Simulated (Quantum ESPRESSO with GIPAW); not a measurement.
## 19F and 39K NMR of KSb4F13, calculated

Aim: the magnetic shielding of every site in KSb4F13.

Method: DFT, PBEsol, plane-wave PAW (pslibrary 1.0.0 recipes), scalar-relativistic, GIPAW; a patched development version of the program, in Quantum ESPRESSO with GIPAW 8.0dev (patched build).

**1. Set-up**

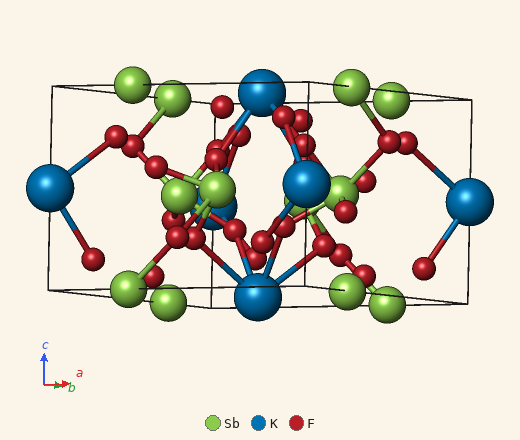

Start, viewed from a free direction; antimony green, potassium blue, fluorine red. This picture shows the conventional cell, with its axes. Bonds to atoms that aren't drawn are left out. Some periodic images of atoms are drawn too.

The cell is a computed entry of the Materials Project; it need not be the form that is stable at ambient conditions.

This structure had its atoms relaxed beforehand (DFT, PBEsol, plane-wave PAW (pslibrary 1.0.0 recipes), Quantum ESPRESSO with GIPAW), starting from the database entry, since shieldings follow bond lengths closely.

**2. The SCF step**

GIPAW is a response on top of the ground state, so the wavefunctions come first. Their errors pass straight into the induced current, hence the tight threshold. No empty states are asked for: the response is solved without them. The mesh has a spacing of 0.30 Å⁻¹ at most. The PAW files were made with ld1.x from the pslibrary 1.0.0 recipes, with GIPAW reconstruction switched on (the recipe of F slightly mended, as the packaged one fails to give a sound file).

File scf.in:

```
&control
  calculation = 'scf'
  prefix = 'x'
  outdir = './tmp/'
  pseudo_dir = './'
/
&system
  ibrav = 0
  nat = 18
  ntyp = 3
  ecutwfc = 55
  ecutrho = 330
  nbnd = 60
/
&electrons
  conv_thr = 1.0d-10
  mixing_beta = 0.7
  electron_maxstep = 100
/
ATOMIC_SPECIES
  Sb 121.760 Sb.pbesol-n-kjpaw_psl.1.0.0-gipaw.UPF
  K 39.098 K.pbesol-spn-kjpaw_psl.1.0.0-gipaw.UPF
  F 18.998 F.pbesol-n-kjpaw_psl.1.0.0-gipaw.UPF
CELL_PARAMETERS angstrom
  -4.71127128 4.71127128 3.16915295
  4.71127128 -4.71127128 3.16915295
  4.71127128 4.71127128 -3.16915295
ATOMIC_POSITIONS crystal
  Sb 0.70190440 0.97741763 0.67786551
  Sb 0.02258237 0.70044788 0.72448678
  Sb 0.97596110 0.29809560 0.27551322
  Sb 0.29955212 0.02403890 0.32213449
  K 0.50000000 0.50000000 -0.00000000
  F 0.98410115 0.75767040 0.06626052
  F 0.69140988 0.91784063 0.93373948
  F 0.24232960 0.30859012 0.22643075
  F 0.23945913 0.52476948 0.55955421
  F 0.47523052 0.03478472 0.71468965
  F 0.32009508 0.76054087 0.28531035
  F 0.96521528 0.67990492 0.44044579
  F 0.75000000 0.25000000 0.50000000
  F 0.08215937 0.01589885 0.77356925
  F 0.66565526 0.53613442 0.66140848
  F 0.46386558 0.12527405 0.12952084
  F 0.99575321 0.33434474 0.87047916
  F 0.87472595 0.00424679 0.33859152
K_POINTS automatic
  4 4 4 0 0 0
```

Command:

```
$ mpirun -np 4 pw.x -nk 4 -in scf.in > scf.out
```

Output:

```text
[...]
as large as its charge; the limit is 4.5
     Functions over the limit replaced by smooth ones with the moment of the charge, as mend_augmentation asks: 1
     This moves results (see INPUT_PW). Waves and levels in the save fit builds from 8.0dev_s219 on
     using ibrav=0 with symmetry is DISCOURAGED, use correct ibrav instead

     bravais-lattice index     =            0
     lattice parameter (alat)  =      13.9425  a.u.
     unit-cell volume          =    1898.7860 (a.u.)^3
     number of atoms/cell      =           18
     number of atomic types    =            3
     number of electrons       =       120.00
     number of Kohn-Sham states=           60
     kinetic-energy cutoff     =      55.0000  Ry
     charge density cutoff     =     330.0000  Ry
     scf convergence threshold =      1.0E-10
     mixing beta               =       0.7000
     number of iterations used =            8  plain     mixing
     Exchange-correlation= SLA-PW-PSX-PSC
                           (   1   4  10   8   0   0   0)
[...]
Sb                5.00   121.76000     Sb( 1.00)
     K                 9.00    39.09800     K ( 1.00)
     F                 7.00    18.99800     F ( 1.00)

      4 Sym. Ops. (no inversion) found
[...]
number of k points=    14
[...]
Dense  grid:   192287 G-vectors     FFT dimensions: (  81,  81,  81)

     Smooth grid:   104533 G-vectors     FFT dimensions: (  72,  72,  72)

     Initial potential from superposition of free atoms

     starting charge     119.9791, renormalised to     120.0000
     Starting wfcs are   76 randomized atomic wfcs

     Self-consistent Calculation

     iteration #  1     ecut=    55.00 Ry     beta= 0.70
     Davidson diagonalization with overlap
     ethr =  1.00E-02,  avg # of iterations =  2.0

     total energy              =   -2243.05024247 Ry
     estimated scf accuracy    <       2.67075805 Ry

     iteration #  2     ecut=    55.00 Ry     beta= 0.70
     Davidson diagonalization with overlap
     ethr =  2.23E-03,  avg # of iterations =  3.1

     total energy              =   -2243.89413506 Ry
     estimated scf accuracy    <       2.89887472 Ry

     iteration #  3     ecut=    55.00 Ry     beta= 0.70
     Davidson diagonalization with overlap
     ethr =  2.23E-03,  avg # of iterations =  2.0

     total energy              =   -2244.35980054 Ry
     estimated scf accuracy    <       0.04685758 Ry

[...]
total energy              =   -2244.40190453 Ry
[...]
iteration # 13     ecut=    55.00 Ry     beta= 0.70
     Davidson diagonalization with overlap
     ethr =  3.31E-12,  avg # of iterations =  4.6

     total energy              =   -2244.40190453 Ry
     estimated scf accuracy    <          2.2E-10 Ry

     iteration # 14     ecut=    55.00 Ry     beta= 0.70
     Davidson diagonalization with overlap
     ethr =  1.87E-13,  avg # of iterations =  4.3

     End of self-consistent calculation
     [one-electron energies left out]

!    total energy              =   -2244.40190453 Ry
     total all-electron energy =    -55623.686893 Ry
     estimated scf accuracy    <          2.7E-11 Ry

     The total energy is the sum of the following terms:
     one-electron contribution =    -368.24846140 Ry
     hartree contribution      =     257.59879974 Ry
     xc contribution           =    -182.46242522 Ry
     ewald contribution        =    -467.28860113 Ry
     one-center paw contrib.   =   -1484.00121651 Ry

     convergence has been achieved in  14 iterations
[...]
JOB DONE.
```

Run time: 4.3 min. Hardware: 4 MPI ranks of Intel Xeon 6975P-C (Granite Rapids), shared host; peak memory 1.8 GiB.

It converged in 14 cycles to an estimated accuracy of 3e-11 Ry, on 14 irreducible k-points.

**3. Magnetic response**

The job finds the current that a weak uniform field induces (applied as a long wave, q_gipaw) and the field that this current makes at each nucleus. On atoms with p or d valence electrons much of the paramagnetic part arises close to the nucleus, where the PAW partial waves rebuild the true states. pawproj makes the reconstruction use the PAW data sets' own projectors.

File nmr.in:

```
&inputgipaw
  job = 'nmr'
  prefix = 'x'
  tmp_dir = './tmp/'
  restart_mode = 'from_scratch'
  verbosity = 'low'
  q_gipaw = 0.01
  spline_ps = .true.
  conv_threshold = 1.0d-11
  use_nmr_macroscopic_shape = .false.
  pawproj(1) = .true.
  pawproj(2) = .true.
  pawproj(3) = .true.
/
```

Command:

```
$ mpirun -np 4 gipaw.x -in nmr.in > nmr.out
```

Output:

```text
[banner, memory and clock lines left out]
[a note of our patched build left out]

     Parallelizing q-star over 1 images

     IMPORTANT: XC functional enforced from input :
     Exchange-correlation= PBESOL
                           (   1   4  10   8   0   0   0)
     Any further DFT definition will be discarded
     Please, verify this is what you really want

     In Sb.pbesol-n-kjpaw_psl.1.0.0-gipaw.UPF the largest augmentation function (projectors 2 and 5, L = 2) is 10.5 times
     as large as its charge; the limit is 4.5
     Functions over the limit replaced by smooth ones with the moment of the charge, as in the saved run: 1

[...]
projs nearly linearly dependent: l=0  n1,n2= 1, 2  s=  0.99583929
[...]
alpha_pv=     53.1247 eV

     spline_ps is .false., expect some extrapolation errors

     q-space interpolation up to    66.00 Rydberg

     GIPAW job: nmr
     NMR macroscopic correction: no
[...]
Computing the magnetic susceptibility     isolve=0    ethr=  0.1000E-10
     Starting from scratch
     k-point #    1 of    14      pool #  1    cpu time:       3.5
[...]
End of magnetic susceptibility calculation

     f-sum rule (1st term):
          -105.4814         -0.0000         -0.0000
             0.0000       -105.4814          0.0000
             0.0000          0.0000       -105.4907

     f-sum rule (2nd term):
            -5.0594          0.0000         -0.0000
            -0.0000         -5.0594          0.0000
            -0.0000          0.0000         -5.0504

     f-sum rule (should be  -110.5074):
          -110.5408         -0.0000         -0.0000
             0.0000       -110.5408          0.0000
             0.0000          0.0000       -110.5411

[... susceptibilities left out ...]
     Contributions to the NMR chemical shifts: -------------------------------

     Macroscopic shape contribution in ppm:                    0.00
             0.0000          0.0000          0.0000
             0.0000          0.0000          0.0000
             0.0000          0.0000          0.0000

     Core contribution in ppm:

     Atom  1  Sb  pos: (  0.608782  0.256923  0.430163)  core sigma:        5410.39
     Atom  2  Sb  pos: (  0.895475  0.029770 -0.000626)  core sigma:        5410.39
     Atom  3  Sb  pos: ( -0.256923  0.608782  0.428912)  core sigma:        5410.39
     Atom  4  Sb  pos: (  0.029770  0.381629  0.000626)  core sigma:        5410.39
     Atom  5  K   pos: (  0.000000  0.000000  0.429538)  core sigma:        1192.38
     Atom  6  F   pos: ( -0.102277  0.186899  0.719695)  core sigma:         305.83
     Atom  7  F   pos: (  0.740829  0.451653  0.290157)  core sigma:         305.83
     Atom  8  F   pos: (  0.186899  0.102277  0.139380)  core sigma:         305.83
     Atom  9  F   pos: (  0.539490  0.175119  0.087915)  core sigma:         305.83
     Atom 10  F   pos: (  0.175119  0.737614 -0.087915)  core sigma:         305.83
     Atom 11  F   pos: (  0.463433 -0.099062  0.341622)  core sigma:         305.83
     Atom 12  F   pos: (  0.099062  0.463433  0.517453)  core sigma:         305.83
     Atom 13  F   pos: (  0.000000  0.638552  0.214769)  core sigma:         305.83
     Atom 14  F   pos: (  0.451653  0.536275 -0.290157)  core sigma:         305.83
     Atom 15  F   pos: (  0.339638  0.505049  0.232114)  core sigma:         305.83
     Atom 16  F   pos: ( -0.133503  0.298914  0.197424)  core sigma:         305.83
     Atom 17  F   pos: (  0.133503  0.978190  0.197424)  core sigma:         305.83
     Atom 18  F   pos: ( -0.339638  0.772054  0.232114)  core sigma:         305.83

     Bare contribution in ppm:

     Atom  1  Sb  pos: (  0.608782  0.256923  0.430163)  bare sigma:          -7.84
[...]
Atom  2  Sb  pos: (  0.895475  0.029770 -0.000626)  bare sigma:          -7.84
[...]
Atom  3  Sb  pos: ( -0.256923  0.608782  0.428912)  bare sigma:          -7.84
[...]
Atom  4  Sb  pos: (  0.029770  0.381629  0.000626)  bare sigma:          -7.84
[...]
Atom  5  K   pos: (  0.000000  0.000000  0.429538)  bare sigma:         125.18
[...]
Atom  6  F   pos: ( -0.102277  0.186899  0.719695)  bare sigma:          67.38
[...]
Atom  7  F   pos: (  0.740829  0.451653  0.290157)  bare sigma:          67.38
[...]
Atom  8  F   pos: (  0.186899  0.102277  0.139380)  bare sigma:          67.38
[...]
Atom  9  F   pos: (  0.539490  0.175119  0.087915)  bare sigma:          65.36
[...]
Atom 10  F   pos: (  0.175119  0.737614 -0.087915)  bare sigma:          65.36
[...]
Atom 11  F   pos: (  0.463433 -0.099062  0.341622)  bare sigma:          65.36
[...]
Atom 12  F   pos: (  0.099062  0.463433  0.517453)  bare sigma:          65.36
[...]
Atom 13  F   pos: (  0.000000  0.638552  0.214769)  bare sigma:          53.50
[...]
Atom 14  F   pos: (  0.451653  0.536275 -0.290157)  bare sigma:          67.38
[...]
Atom 15  F   pos: (  0.339638  0.505049  0.232114)  bare sigma:          68.21
[...]
Atom 11  F   pos: (  0.463433 -0.099062  0.341622)  para_oo sigma:          -1.83
[...]
Atom 12  F   pos: (  0.099062  0.463433  0.517453)  para_oo sigma:          -1.83
[...]
Atom 13  F   pos: (  0.000000  0.638552  0.214769)  para_oo sigma:          -0.42
[...]
Atom 14  F   pos: (  0.451653  0.536275 -0.290157)  para_oo sigma:          -1.71
[...]
Atom 15  F   pos: (  0.339638  0.505049  0.232114)  para_oo sigma:          -2.34
[...]
Atom 16  F   pos: ( -0.133503  0.298914  0.197424)  para_oo sigma:          -2.34
[...]
Atom 17  F   pos: (  0.133503  0.978190  0.197424)  para_oo sigma:          -2.34
[...]
Atom 18  F   pos: ( -0.339638  0.772054  0.232114)  para_oo sigma:          -2.34
[...]
Paramagnetic US L_R Q_R contribution in ppm:

     Atom  1  Sb  pos: (  0.608782  0.256923  0.430163)  para_lq sigma:         424.12
[...]
Atom  2  Sb  pos: (  0.895475  0.029770 -0.000626)  para_lq sigma:         424.12
[...]
Atom  3  Sb  pos: ( -0.256923  0.608782  0.428912)  para_lq sigma:         424.12
[...]
Atom  4  Sb  pos: (  0.029770  0.381629  0.000626)  para_lq sigma:         424.12
[...]
Atom  5  K   pos: (  0.000000  0.000000  0.429538)  para_lq sigma:         104.36
[...]
Atom  6  F   pos: ( -0.102277  0.186899  0.719695)  para_lq sigma:        -320.70
[...]
Atom  7  F   pos: (  0.740829  0.451653  0.290157)  para_lq sigma:        -320.70
[...]
Atom  8  F   pos: (  0.186899  0.102277  0.139380)  para_lq sigma:        -320.70
[...]
Atom  9  F   pos: (  0.539490  0.175119  0.087915)  para_lq sigma:        -323.82
[...]
Atom 10  F   pos: (  0.175119  0.737614 -0.087915)  para_lq sigma:        -323.82
[...]
Atom 11  F   pos: (  0.463433 -0.099062  0.341622)  para_lq sigma:        -323.82
[...]
Atom 12  F   pos: (  0.099062  0.463433  0.517453)  para_lq sigma:        -323.82
[...]
Atom 13  F   pos: (  0.000000  0.638552  0.214769)  para_lq sigma:        -337.03
[...]
Atom 14  F   pos: (  0.451653  0.536275 -0.290157)  para_lq sigma:        -320.70
[...]
Atom 15  F   pos: (  0.339638  0.505049  0.232114)  para_lq sigma:        -321.72
[...]
Atom 16  F   pos: ( -0.133503  0.298914  0.197424)  para_lq sigma:        -321.72
[...]
Atom 17  F   pos: (  0.133503  0.978190  0.197424)  para_lq sigma:        -321.72
[...]
Atom 18  F   pos: ( -0.339638  0.772054  0.232114)  para_lq sigma:        -321.72
[...]
Total NMR chemical shifts in ppm: ---------------------------------------
     (adopting the Simpson convention for anisotropy and asymmetry)-----------

     Atom  1  Sb  pos: (  0.608782  0.256923  0.430163)  Total sigma:        2636.50
          3081.2375        155.3548         64.5536
           160.2873       2395.6595         27.4833
            60.4991         33.6250       2432.5987

     Sb      1    anisotropy:    728.93    eta:    0.1496
[...]
Atom  2  Sb  pos: (  0.895475  0.029770 -0.000626)  Total sigma:        2636.50
[... its tensor is left out ...]
     Atom  3  Sb  pos: ( -0.256923  0.608782  0.428912)  Total sigma:        2636.50
[... its tensor is left out ...]
     Atom  4  Sb  pos: (  0.029770  0.381629  0.000626)  Total sigma:        2636.50
[... its tensor is left out ...]
     Atom  5  K   pos: (  0.000000  0.000000  0.429538)  Total sigma:        1217.71
          1203.1304          1.2898          0.0000
            -1.2898       1203.1304          0.0000
            -0.0000          0.0000       1246.8832

     K       5    anisotropy:     43.75    eta:    0.0000
[...]
Atom  6  F   pos: ( -0.102277  0.186899  0.719695)  Total sigma:         165.49
           171.5120         73.3930         20.8910
            77.3252        175.2726         30.5911
            21.5200         39.6725        149.6760

     F       6    anisotropy:    146.18    eta:    0.4263
[...]
Atom  7  F   pos: (  0.740829  0.451653  0.290157)  Total sigma:         165.49
[... its tensor is left out ...]
     Atom  8  F   pos: (  0.186899  0.102277  0.139380)  Total sigma:         165.49
[... its tensor is left out ...]
     Atom  9  F   pos: (  0.539490  0.175119  0.087915)  Total sigma:         155.38
           139.5084         66.3507         21.0421
            58.4798        179.7975         44.7501
            14.9333         47.3429        146.8390

     F       9    anisotropy:    139.01    eta:    0.4087
[...]
Atom 10  F   pos: (  0.175119  0.737614 -0.087915)  Total sigma:         155.38
[... its tensor is left out ...]
     Atom 11  F   pos: (  0.463433 -0.099062  0.341622)  Total sigma:         155.38
[... its tensor is left out ...]
     Atom 12  F   pos: (  0.099062  0.463433  0.517453)  Total sigma:         155.38
[... its tensor is left out ...]
     Atom 13  F   pos: (  0.000000  0.638552  0.214769)  Total sigma:          94.28
            89.4063          5.3739         -0.0000
            -5.3739         89.4063         -0.0000
            -0.0000         -0.0000        104.0147

     F      13    anisotropy:     14.61    eta:    0.0000
[...]
Atom 14  F   pos: (  0.451653  0.536275 -0.290157)  Total sigma:         165.49
[... its tensor is left out ...]
     Atom 15  F   pos: (  0.339638  0.505049  0.232114)  Total sigma:         170.11
           151.8618        -38.0345        -11.0591
           -36.5840        180.9987         72.1068
           -20.2312         77.2831        177.4837

     F      15    anisotropy:    144.51    eta:    0.4677
[...]
Atom 16  F   pos: ( -0.133503  0.298914  0.197424)  Total sigma:         170.11
[... its tensor is left out ...]
     Atom 17  F   pos: (  0.133503  0.978190  0.197424)  Total sigma:         170.11
[... its tensor is left out ...]
     Atom 18  F   pos: ( -0.339638  0.772054  0.232114)  Total sigma:         170.11
[... its tensor is left out ...]
```

Elapsed: 46 min, on 4 MPI ranks; peak memory 0.97 GiB.

(Continued in part 2 of 2.)

[Banner, clock, file and message-heading lines were taken out of the pw.x and gipaw.x logs.]

[Logs are printed without paths, hosts, clocks, repeated set-up lines and the standing remarks that a program may print on its own settings, such as how far it seeks lower states.]

[Hosts, paths, dates, database ids (printed as entryN), source tags and the programs' standing remarks are cut or masked in the printed files.]

[Where no reference line passes its bar on scatter, no shift is given, so a measured shift of this compound may stand uncompared.]
